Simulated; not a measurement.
**Phonons of PtSe2 (Sudovikovite, P-3m1) against volume**

Wanted: Grüneisen parameters and pressure coefficients of the modes of PtSe2 (Sudovikovite, P-3m1).

Method: DFT PBEsol+D3(BJ), scalar-relativistic, plane waves, PAW; PAW set soft_1.

The database entry behind the starting cell has ideal inner coordinates that were not refined, so it need not match the best structure at ambient conditions.

**1. The starting structure**

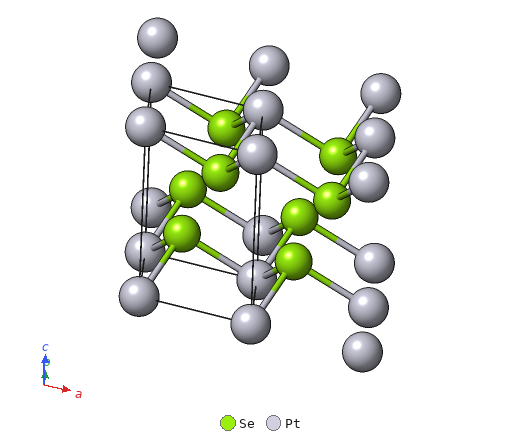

The starting structure, seen slightly off an axis (selenium green, platinum light grey). 2×2×1 cells are drawn. Bonds to atoms that aren't drawn are left out. Some periodic images of atoms are drawn too.

**2. Bringing the structure to rest**

Harmonic phonons are second derivatives at a point where the forces vanish, and they are wanted at zero stress, so atoms and cell are relaxed first.

File input.yaml:

```yaml
crystal:
  lattice:
    - [3.724, 0.0, 0.0]
    - [-1.862, 3.2250786037, 0.0]
    - [0.0, 0.0, 5.062]
  atoms:
    - { symbol: Se, position: [0.33333333, 0.66666667, 0.25] }
    - { symbol: Se, position: [0.66666667, 0.33333333, 0.75] }
    - { symbol: Pt, position: [0.0, 0.0, 0.0] }
kpoints:
  mp_grid: { grid: [15, 15, 8] }
hamiltonian:
  xc: pbesol
  dispersion: d3bj
  pseudopotentials: { kind: paw, paw: { folder: soft_1 }, xc_functional: pbe }
scf:
  occupations: { method: gaussian, width: 0.1 }
output:
  forces: true
  stress: true
  eigenvalues: true
relax:
  adjacent_minimum: "off"
  f_tol: 0.005
  max_steps: 80
  cell: { stress_tol: 0.05 }
```

Run with:

```console
> dft run input.yaml --threads 4 --pin off --max-ram 10240MiB --backend cpu --events-out ev --progress --plain --runs-dir out
```

Numbers of over 12 decimals in the logs are rounded to 6 here.

Log:

```text
Engine: dft, aarch64-unknown-linux-gnu
Pseudopotentials: kind: paw
Pseudopotential: Se, paw, valence charge 16, recommended cutoff 420 eV (normal), soft_1/Se.paw
Pseudopotential: Pt, paw, valence charge 18, recommended cutoff 420 eV (normal), soft_1/Pt.paw
Functional definition: PBEsol
  exchange = pbesol_x
  correlation = pbesol_c
Crystal: 3 atoms, lattice volume = 60.796 Å³
Basis set: ecut = 420 eV, 1205 PW (Γ), exchange–correlation on 50×50×72 points (8 copies of the dense FFT grid, shifted against one another)
Bands: 30, of which v1, the nominal top of the filled ones, is band 25 counted from 1 (24 counted from 0)
Symmetry: 12 space group operations
Space group: P-3m1 (ITA 164), of the structure as read, at distance tolerance 3.9e-5 Å
k-points: 192 of 1800
Non-local potential: Se, projectors of the file, l = 0: 2, l = 1: 2, l = 2: 3, l = 3: 1
Non-local potential: Pt, projectors of the file, l = 0: 3, l = 1: 2, l = 2: 2, l = 3: 1
PAW form: soft (Blöchl's): semilocal exchange-correlation on the pseudo side does not see the compensation charge
PAW frozen core: Se, regenerated for the run's functional, and the local potential with it (the file was generated under x = pbe(κ = 0.804, μ = 0.219515), c = pbe(β = 0.066725))
PAW frozen core: Pt, regenerated for the run's functional, and the local potential with it (the file was generated under x = pbe(κ = 0.804, μ = 0.219515), c = pbe(β = 0.066725))
PAW one-centre angular grid: Se, 590 points (default); XC on 64 Gauss nodes
PAW one-centre angular grid: Pt, 590 points (default); XC on 64 Gauss nodes
Initial density: superposition of atomic densities (chi_scale 0.1, normalization cell, long waves kept (reshape's long-wave potential 0.01 eV rms))
Initial wavefunctions: pseudopotential atomic-orbital guess
Functional: x = pbesol(κ = 0.804, μ = 0.123457), c = pbesol(β = 0.046)
SCF iter   1: F=—  HF=-23236.548114 eV  |F-HF|=—  |Δ(HF+E_count)|=         —  Δρ=5.18e-2  dr2=8.54e-1  ethr=3.10e-3  ⟨swp⟩=5.4  Hψ=21552  notcnv=0
preconditioner: auto → Kerker (q_TF=auto, 2.641 Å⁻¹)  [metal: Δε(μ)=0.078 eV  Ē_g=10.134 eV  σ=0.100 eV  W_gap=0.40  n_scr=22 (ndim 8)  ℏωp=22.3 eV  f_vac=0.017  D(μ)=0.36/eV (n_scr^D=0)]
SCF iter   2: F=—  HF=-23236.374562 eV  |F-HF|=—  |Δ(HF+E_count)|=   1.74e-1  Δρ=2.52e-2  dr2=2.32e-1  ethr=1.71e-3  ⟨swp⟩=2.0  Hψ=8096  notcnv=0  defer=148
preconditioner: auto → LDOS  [metal: Δε(μ)=0.028 eV  Ē_g=10.176 eV  σ=0.100 eV  W_gap=0.16  n_scr=22 (ndim 8)  ℏωp=22.3 eV  f_vac=0.018  D(μ)=0.66/eV (n_scr^D=2)  β→1.0]
SCF iter   3: F=—  HF=-23236.335109 eV  |F-HF|=—  |Δ(HF+E_count)|=   3.95e-2  Δρ=7.06e-3  dr2=9.17e-2  ethr=4.63e-4  ⟨swp⟩=2.6  Hψ=8658  notcnv=0  defer=148
SCF iter   4: F=—  HF=-23236.315166 eV  |F-HF|=—  |Δ(HF+E_count)|=   1.99e-2  Δρ=2.00e-3  dr2=5.35e-3  ethr=1.83e-4  ⟨swp⟩=2.3  Hψ=9561  notcnv=0  defer=148
SCF iter   5: F=—  HF=-23236.313513 eV  |F-HF|=—  |Δ(HF+E_count)|=   1.65e-3  Δρ=3.40e-4  dr2=4.62e-5  ethr=1.07e-5  ⟨swp⟩=2.0  Hψ=7637  notcnv=0  defer=147
SCF iter   6: F=—  HF=-23236.313551 eV  |F-HF|=—  |Δ(HF+E_count)|=   3.73e-5  Δρ=6.17e-5  dr2=2.87e-6  ethr=9.25e-8  ⟨swp⟩=2.4  Hψ=10114  notcnv=0  defer=147
SCF iter   7: F=—  HF=-23236.313550 eV  |F-HF|=—  |Δ(HF+E_count)|=   2.66e-7  Δρ=1.01e-5  dr2=5.15e-8  ethr=2.00e-10  ⟨swp⟩=7.4  Hψ=31005  notcnv=0
SCF iter   8: F=-23236.313550 eV  HF=-23236.313550 eV  |F-HF|=4.26e-10  |Δ(HF+E_count)|=   4.15e-9  Δρ=2.64e-6  dr2=2.37e-9  ethr=1.03e-10  ⟨swp⟩=4.4  Hψ=21374  notcnv=0
SCF 1 converged in 8 iterations: F = -23236.313550 eV  dr2 = 2.37e-9
  greatest PAW one-centre occupation: 1.000 electrons in one spin orbital (limit 2), on the Pt atom at site 2 (counted from 0), in its partial waves of l = 0
relax step   1: F+E_penalty+E_count = -23236.31355040 eV  Δ(F+E_penalty+E_count) = +0.000e0 eV  max|allowed force component| = 3.133e-1 eV/Å  Δτ_max = 0.0000 Å  P = -1.363 GPa  Ω = 60.796 Å³  (8 SCF iters, dr2 threshold 1.00e-7 eV, accepted)
Crystal: 3 atoms, lattice volume = 56.180 Å³
Basis set: ecut = 420 eV, 1073 PW (Γ), exchange–correlation on 50×50×72 points (8 copies of the dense FFT grid, shifted against one another)
Initial density: handed on by an earlier stage of this run
Initial wavefunctions: those handed on with the density
iter 1 solved again at ethr=8.33e-5 eV; its pass at ethr=3.10e-3 eV (dr2=4.16e-2 eV) is discarded
SCF iter   1: F=—  HF=-23236.384868 eV  |F-HF|=—  |Δ(HF+E_count)|=         —  Δρ=1.04e-2  dr2=4.03e-2  ethr=8.33e-5  ⟨swp⟩=2.1  Hψ=32714  notcnv=0
preconditioner: auto → Kerker (q_TF=auto, 2.676 Å⁻¹)  [metal: Δε(μ)=0.013 eV  Ē_g=10.305 eV  σ=0.100 eV  W_gap=0.07  n_scr=22 (ndim 8)  ℏωp=23.2 eV  f_vac=0.008  D(μ)=0.88/eV (n_scr^D=2)]
SCF iter   2: F=—  HF=-23236.376629 eV  |F-HF|=—  |Δ(HF+E_count)|=   8.24e-3  Δρ=5.55e-3  dr2=1.19e-2  ethr=8.06e-5  ⟨swp⟩=2.1  Hψ=6817  notcnv=0
SCF iter   3: F=—  HF=-23236.374057 eV  |F-HF|=—  |Δ(HF+E_count)|=   2.57e-3  Δρ=1.24e-3  dr2=8.30e-4  ethr=2.37e-5  ⟨swp⟩=2.0  Hψ=10803  notcnv=0
SCF iter   4: F=—  HF=-23236.374089 eV  |F-HF|=—  |Δ(HF+E_count)|=   3.28e-5  Δρ=6.80e-4  dr2=1.68e-4  ethr=1.66e-6  ⟨swp⟩=2.6  Hψ=9988  notcnv=0
SCF iter   5: F=—  HF=-23236.374092 eV  |F-HF|=—  |Δ(HF+E_count)|=   2.18e-6  Δρ=1.53e-4  dr2=3.03e-5  ethr=3.37e-7  ⟨swp⟩=2.0  Hψ=7683  notcnv=0
SCF iter   6: F=—  HF=-23236.374088 eV  |F-HF|=—  |Δ(HF+E_count)|=   3.61e-6  Δρ=8.68e-5  dr2=8.67e-6  ethr=6.07e-8  ⟨swp⟩=2.0  Hψ=9790  notcnv=0
SCF iter   7: F=—  HF=-23236.374087 eV  |F-HF|=—  |Δ(HF+E_count)|=   1.03e-6  Δρ=3.69e-5  dr2=8.37e-7  ethr=1.73e-8  ⟨swp⟩=2.0  Hψ=9802  notcnv=0
SCF iter   8: F=-23236.374087 eV  HF=-23236.374087 eV  |F-HF|=1.06e-8  |Δ(HF+E_count)|=   9.37e-8  Δρ=1.22e-5  dr2=9.08e-8  ethr=6.00e-10  ⟨swp⟩=5.1  Hψ=25206  notcnv=0
SCF 2 converged in 8 iterations: F = -23236.374087 eV  dr2 = 9.08e-8
relax step   2: F+E_penalty+E_count = -23236.37408679 eV  Δ(F+E_penalty+E_count) = -6.054e-2 eV  max|allowed force component| = 2.503e-1 eV/Å  Δτ_max = 0.1282 Å  P = +0.520 GPa  Ω = 56.180 Å³  energy of the carried Pulay correction = +1.248e-3 eV  (8 SCF iters, dr2 threshold 3.00e-7 eV, accepted)
Crystal: 3 atoms, lattice volume = 56.320 Å³
Basis set: ecut = 420 eV, 1107 PW (Γ), exchange–correlation on 50×50×72 points (8 copies of the dense FFT grid, shifted against one another)
iter 1 solved again at ethr=3.73e-6 eV; its pass at ethr=3.10e-3 eV (dr2=1.87e-3 eV) is discarded
SCF iter   1: F=—  HF=-23236.403827 eV  |F-HF|=—  |Δ(HF+E_count)|=         —  Δρ=2.37e-3  dr2=1.99e-3  ethr=3.73e-6  ⟨swp⟩=2.4  Hψ=35991  notcnv=0
preconditioner: auto → LDOS  [metal: Δε(μ)=0.021 eV  Ē_g=10.282 eV  σ=0.100 eV  W_gap=0.12  n_scr=22 (ndim 8)  ℏωp=23.2 eV  f_vac=0.010  D(μ)=0.67/eV (n_scr^D=2)  β→1.0]
SCF iter   2: F=—  HF=-23236.403963 eV  |F-HF|=—  |Δ(HF+E_count)|=   1.36e-4  Δρ=1.07e-3  dr2=1.55e-3  ethr=3.73e-6  ⟨swp⟩=2.7  Hψ=11558  notcnv=0
preconditioner: auto → Kerker (q_TF=auto, 2.675 Å⁻¹)  [metal: Δε(μ)=0.030 eV  Ē_g=10.287 eV  σ=0.100 eV  W_gap=0.17  n_scr=22 (ndim 8)  ℏωp=23.2 eV  f_vac=0.010  D(μ)=0.68/eV (n_scr^D=2)  β→0.5]
SCF iter   3: F=—  HF=-23236.403432 eV  |F-HF|=—  |Δ(HF+E_count)|=   5.31e-4  Δρ=5.09e-4  dr2=6.35e-5  ethr=3.09e-6  ⟨swp⟩=2.0  Hψ=7497  notcnv=0
SCF iter   4: F=—  HF=-23236.403439 eV  |F-HF|=—  |Δ(HF+E_count)|=   7.25e-6  Δρ=7.05e-5  dr2=2.11e-6  ethr=1.27e-7  ⟨swp⟩=2.3  Hψ=9333  notcnv=0
SCF iter   5: F=—  HF=-23236.403440 eV  |F-HF|=—  |Δ(HF+E_count)|=   9.03e-7  Δρ=3.19e-5  dr2=5.66e-7  ethr=6.00e-10  ⟨swp⟩=7.0  Hψ=31550  notcnv=0
SCF iter   6: F=-23236.403440 eV  HF=-23236.403440 eV  |F-HF|=1.03e-8  |Δ(HF+E_count)|=   7.46e-8  Δρ=1.20e-5  dr2=7.14e-8  ethr=6.00e-10  ⟨swp⟩=5.9  Hψ=25564  notcnv=0
SCF 3 converged in 6 iterations: F = -23236.403440 eV  dr2 = 7.14e-8
relax step   3: F+E_penalty+E_count = -23236.40344007 eV  Δ(F+E_penalty+E_count) = -2.935e-2 eV  max|allowed force component| = 1.422e-1 eV/Å  Δτ_max = 0.0094 Å  P = -0.379 GPa  Ω = 56.320 Å³  energy of the carried Pulay correction = +1.209e-3 eV  (6 SCF iters, dr2 threshold 3.00e-7 eV, accepted)
[...]
relax step   4: F+E_penalty+E_count = -23236.40437822 eV  Δ(F+E_penalty+E_count) = -9.381e-4 eV  max|allowed force component| = 1.206e-1 eV/Å  Δτ_max = 0.0107 Å  P = +1.700 GPa  Ω = 55.653 Å³  energy of the carried Pulay correction = +1.397e-3 eV  (7 SCF iters, dr2 threshold 3.00e-7 eV, accepted)
[...]
relax step   5: F+E_penalty+E_count = -23236.40870314 eV  Δ(F+E_penalty+E_count) = -4.325e-3 eV  max|allowed force component| = 1.121e-2 eV/Å  Δτ_max = 0.0055 Å  P = +0.032 GPa  Ω = 55.995 Å³  energy of the carried Pulay correction = +1.300e-3 eV  (6 SCF iters, dr2 threshold 3.00e-7 eV, accepted)
[...]
relax step   6: F+E_penalty+E_count = -23236.40872204 eV  Δ(F+E_penalty+E_count) = -1.890e-5 eV  max|allowed force component| = 1.655e-3 eV/Å  Δτ_max = 0.0016 Å  P = +0.010 GPa  Ω = 56.048 Å³  energy of the carried Pulay correction = +1.285e-3 eV  (5 SCF iters, dr2 threshold 1.13e-8 eV, accepted)
Basis set: ecut = 420 eV, 1095 PW (Γ), exchange–correlation on 50×50×64 points (8 copies of the dense FFT grid, shifted against one another)
Initial wavefunctions: pseudopotential atomic-orbital guess (no wavefunctions were taken with the density)
iter 1 solved again at ethr=8.65e-8 eV; its pass at ethr=3.10e-3 eV (dr2=4.33e-5 eV) is discarded
SCF iter   1: F=—  HF=-23236.407532 eV  |F-HF|=—  |Δ(HF+E_count)|=         —  Δρ=3.19e-4  dr2=3.11e-6  ethr=8.65e-8  ⟨swp⟩=3.0  Hψ=38624  notcnv=0
preconditioner: auto → Kerker (q_TF=auto, 2.677 Å⁻¹)  [metal: Δε(μ)=0.039 eV  Ē_g=10.319 eV  σ=0.100 eV  W_gap=0.22  n_scr=20 (ndim 8)  ℏωp=23.3 eV  f_vac=0.009  D(μ)=0.64/eV (n_scr^D=2)]
SCF iter   2: F=—  HF=-23236.407620 eV  |F-HF|=—  |Δ(HF+E_count)|=   8.78e-5  Δρ=1.64e-4  dr2=8.85e-7  ethr=6.21e-9  ⟨swp⟩=2.0  Hψ=10553  notcnv=0
SCF iter   3: F=—  HF=-23236.407650 eV  |F-HF|=—  |Δ(HF+E_count)|=   3.04e-5  Δρ=1.72e-5  dr2=2.07e-8  ethr=1.77e-9  ⟨swp⟩=2.7  Hψ=10373  notcnv=0
SCF iter   4: F=—  HF=-23236.407650 eV  |F-HF|=—  |Δ(HF+E_count)|=   2.41e-7  Δρ=2.94e-6  dr2=3.37e-9  ethr=4.14e-11  ⟨swp⟩=2.0  Hψ=9780  notcnv=0
SCF iter   5: F=—  HF=-23236.407650 eV  |F-HF|=—  |Δ(HF+E_count)|=   2.40e-9  Δρ=1.12e-6  dr2=5.86e-10  ethr=6.75e-12  ⟨swp⟩=2.0  Hψ=7885  notcnv=0
SCF iter   6: F=—  HF=-23236.407650 eV  |F-HF|=—  |Δ(HF+E_count)|=  2.33e-10  Δρ=2.70e-7  dr2=5.73e-11  ethr=1.17e-12  ⟨swp⟩=3.0  Hψ=10381  notcnv=0
SCF iter   7: F=-23236.407650 eV  HF=-23236.407650 eV  |F-HF|=7.28e-12  |Δ(HF+E_count)|=  7.28e-12  Δρ=1.02e-7  dr2=1.36e-11  ethr=1.00e-12  ⟨swp⟩=5.0  Hψ=25514  notcnv=0
SCF 7 converged in 7 iterations: F = -23236.407650 eV  dr2 = 1.36e-11
relax step   7: F+E_penalty+E_count = -23236.40765020 eV  Δ(F+E_penalty+E_count) = +1.072e-3 eV  max|allowed force component| = 1.493e-3 eV/Å  Δτ_max = 0.0000 Å  P = +0.011 GPa  Ω = 56.048 Å³  stress off target by 1.19e-2 GPa  SCF on the basis re-selected at this cell (its energy is not comparable with the rows above)  (7 SCF iters)
basis re-selected at this cell: Δ(F+E_penalty+E_count) = +1.072e-3 eV, ΔP = +0.001 GPa vs the last step (what re-selecting the basis moved, of the pressure what is left beyond the Pulay correction that the steps carried, after the strain that the cell walked since its last selection, with what the two solves' SCF thresholds leave and, on support functions, any second-order correction that the steps lacked; it is no measure of the basis error at this ecutwfc). The dense FFT grid was sized anew with the basis: this SCF ran on 25×25×32 points, the steps before it on 25×25×36, so part of this shift can come from that change (see relax.cell in the input reference). [rest of the remark cut]
SCF converged after 7 iterations
Free energy (F): -23236.407650 eV
Harris-Foulkes:  -23236.407650 eV  (|F-HF|=7.28e-12)
Internal energy: -23236.404471 eV  (E = F + TS)
E sigma→0 (E₀):  -23236.406061 eV
Entropy (-TS):   -0.003179 eV (-1.060 meV/atom)
Fermi energy:    14.292365 eV
--- Per-component energies (eV) ---
  E_band       = -911.197526
  E_kinetic    = 820.162774
  E_local      = -6616.661003  (includes V_loc(G=0)·N_el)
  E_nonlocal   = -497.183177
  E_hartree    = 3268.234401
  E_xc         = -401.552408
  E_vxc        = -453.489309  (∫ρ·V_xc dr)
  E_paw        = -13519.427621  (= ΣΔE_a)
  E_vpaw       = -700.496060  (= ΣTr[D̂ρ^β])
  E_aug_tail   = 0.000349  (compensation charges beyond the density's cutoff)
  E_ewald      = -6290.888172
  E_disp       = -1.393548  (pairwise vdW)
  E_core_change = 2.303935  (= ΣΔE_core)
  E_smearing   = -0.003179  (= −TS)
  E_closure    = 0.000000  (closes the sum)
  Σ components = -23236.407650   (vs F -23236.407650, Δ=0.00e0)
--- Forces (eV/Å), atoms counted from 1 ---
  atom   1  Se    -0.00000000     0.00000000    -0.00149274
  atom   2  Se     0.00000000    -0.00000000     0.00149274
  atom   3  Pt    -0.00000000     0.00000000     0.00000000
  max |Σ_I F_I| component: 3.47e-18 eV/Å
--- Stress (GPa, compression-positive) ---
        0.011895      -0.000000      -0.000000
       -0.000000       0.011895       0.000000
       -0.000000       0.000000       0.008311
  P = ⅓ Tr σ = 0.0107 GPa (0.107 kbar)
--- Band table (eV; the first three rows and the last of 192) ---
  k-point 0: bands = [... 21 lower, 11.7974, 13.2809, 13.2809, 15.2305, 15.2305, 15.2905, 17.3192, 18.6276, ... 1 higher]
  k-point 1: bands = [... 21 lower, 11.7885, 13.1055, 13.1055, 14.7921, 15.4800, 15.4800, 17.4910, 19.1288, ... 1 higher]
  k-point 2: bands = [... 21 lower, 11.7405, 12.7629, 12.7629, 13.7940, 16.0324, 16.0324, 18.0616, 20.0458, ... 1 higher]
  k-point 191: bands = [... 21 lower, 9.9324, 10.7636, 11.7310, 11.7310, 17.0003, 17.0003, 21.2283, 21.7410, ... 1 higher]
--- Relaxed structure (6 steps of the walk, 6 accepted, 1 SCFs on fresh bases) ---
  F+E_penalty+E_count = -23236.40765020 eV   max|allowed force component| = 1.493e-3 eV/Å   (the final SCF, on the basis selected at the relaxed cell)
  cell:  # Å, volume = 56.0480 Å³
    - [3.738865, 0.0, 0]
    - [-1.869432, 3.237952, 0]
    - [0, 0, 4.629671]
  atoms:
    - { symbol: Se, position: [0.333333, 0.666667, 0.272151] }
    - { symbol: Se, position: [0.666667, 0.333333, 0.727849] }
    - { symbol: Pt, position: [0, 0, 0] }
```

Elapsed: 38 s, on 4 threads of Arm Neoverse V1, shared host; peak memory 0.58 GiB.

The steps of the relaxation:

```csv
step,energy less that of the first step (eV),largest force component (eV/Å),pressure (GPa),volume (Å³)
1,0.0000,0.3133,-1.36,60.80
2,-0.0605,0.2503,0.52,56.18
3,-0.0899,0.1422,-0.38,56.32
4,-0.0908,0.1206,1.70,55.65
5,-0.0952,0.0112,0.03,56.00
6,-0.0952,0.0017,0.01,56.05
7*,-0.0941,0.0015,0.01,56.05
```

Relaxation steps marked * repeat the geometry before them on a plane-wave basis chosen anew for their cell, so energy and pressure can jump there.

The run keeps the 12 symmetry operations that it works with, so distortions that break them were not tested.

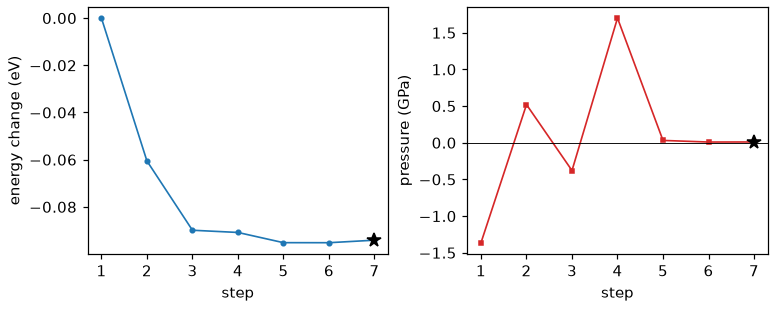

Energy and pressure along the relaxation. Stars mark steps on a basis chosen anew.

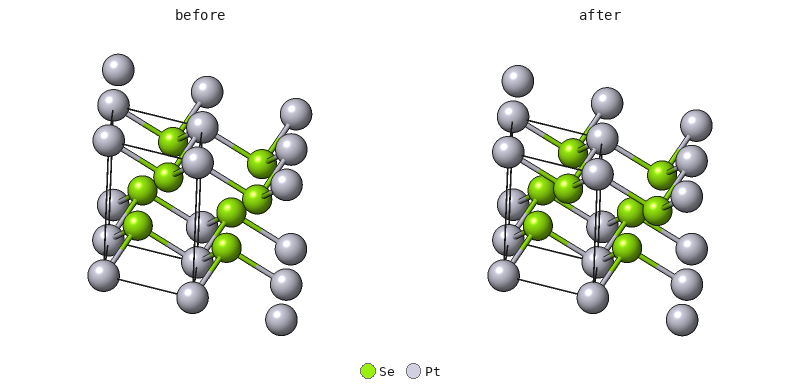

Before and after, at one scale. Bonds to atoms that aren't drawn are left out.

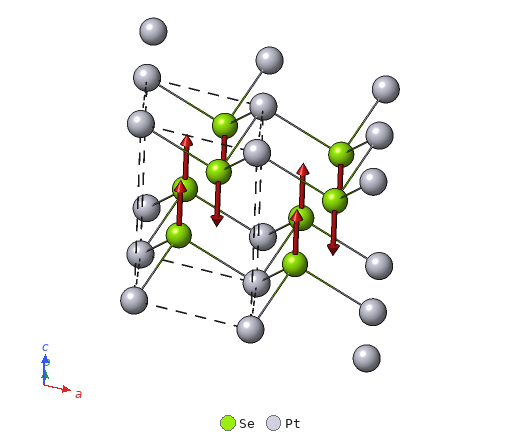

Displacements in the relaxation, exaggerated, measured against the changing cell; the longest in the cell stands for 0.10 Å. Bonds to atoms that aren't drawn are left out. 2×2×1 cells are drawn. Some periodic images of atoms are drawn too.

```csv
"conventional cell, symmetrised",before,after,change
a (Å),3.724,3.739,+0.4 %
b (Å),3.724,3.739,+0.4 %
c (Å),5.062,4.630,-8.5 %
volume (Å³/atom),20.27,18.68,-7.8 %
```

The atoms that moved most (Å, as changes of fractional coordinates times the final cell):

```csv
atom,dx,dy,dz,length
Se2,0.000,0.000,-0.103,0.103
Se1,0.000,0.000,0.103,0.103
```

Final coordinates:

```
Se Pt
1.0
     3.73886    0.00000    0.00000
    -1.86943    3.23795    0.00000
     0.00000    0.00000    4.62967
Se Pt
2 1
Direct
  0.33333 0.66667 0.27215
  0.66667 0.33333 0.72785
  0.00000 0.00000 0.00000
```

Numbers from this step:

```yaml
pressure: 0.01070 GPa
volume_per_atom: 18.68 Å³
gap_on_the_k_mesh: 0 eV
```

In this step the volume went from 20.27 to 18.68 Å³/atom.

**3. Tight relaxation**

Phonons need small forces and stress, so the relaxation is finished with tight tolerances on 15×15×8 k points.

input.yaml, the sections that differ from step 2:

```yaml
crystal:
  lattice:
    - [3.7388646985, 0.0, 0.0]
    - [-1.8694323492, 3.2379518102, 0.0]
    - [0.0, 0.0, 4.6296709952]
  atoms:
    - { symbol: Se, position: [0.3333333333, 0.6666666667, 0.2721511859] }
    - { symbol: Se, position: [0.6666666667, 0.3333333333, 0.7278488141] }
    - { symbol: Pt, position: [0.0, 0.0, 0.0] }
scf:
  occupations: { method: methfessel_paxton, width: 0.2 }
relax:
  adjacent_minimum: "off"
  f_tol: 0.001
  max_steps: 60
  cell: { stress_tol: 0.01 }
# kpoints, hamiltonian, output: as in step 2
```

Log:

```text
[...]
Crystal: 3 atoms, lattice volume = 56.048 Å³
Basis set: ecut = 420 eV, 1095 PW (Γ), exchange–correlation on 50×50×64 points (8 copies of the dense FFT grid, shifted against one another)
Bands: 30, of which v1, the nominal top of the filled ones, is band 25 counted from 1 (24 counted from 0)
Symmetry: 12 space group operations
[...]
k-points: 192 of 1800
[...]
--- Relaxed structure (3 steps of the walk, 2 accepted, 1 SCFs on fresh bases) ---
[...]
cell:  # Å, volume = 56.0599 Å³
    - [3.739089, -2.8869197065993724e-11, 0]
    - [-1.869545, 3.238146, 0]
    - [0, 0, 4.630100]
  atoms:
    - { symbol: Se, position: [0.333333, 0.666667, 0.272063] }
    - { symbol: Se, position: [0.666667, 0.333333, 0.727937] }
    - { symbol: Pt, position: [0, 0, 0] }
[key lines of the parts left out:]
SCF converged after 5 iterations
Free energy (F): -23236.405653 eV
Fermi energy:    14.289072 eV
P = ⅓ Tr σ = 0.0006 GPa (0.006 kbar)
```

Wall time 19 s (4 threads); peak memory 0.56 GiB.

Little changed from the start: no atom moved by 0.005 Å and no cell edge by 0.1 %.

Numbers from this step:

* pressure: 5.81e-4 GPa
* volume per atom: 18.69 Å³

The largest force component left is 0.054 meV/Å and the pressure is 0.001 GPa, within the tolerances set. The cell now holds 18.69 Å³/atom.

(Part 1 of 2 ends here.)

[Logs are printed without paths, hosts, clocks, repeated set-up lines and the standing remarks that a program may print on its own settings, such as how far it seeks lower states.]

[Hosts, paths, dates, database ids (printed as entryN), source tags and the programs' standing remarks are cut or masked in the printed files.]
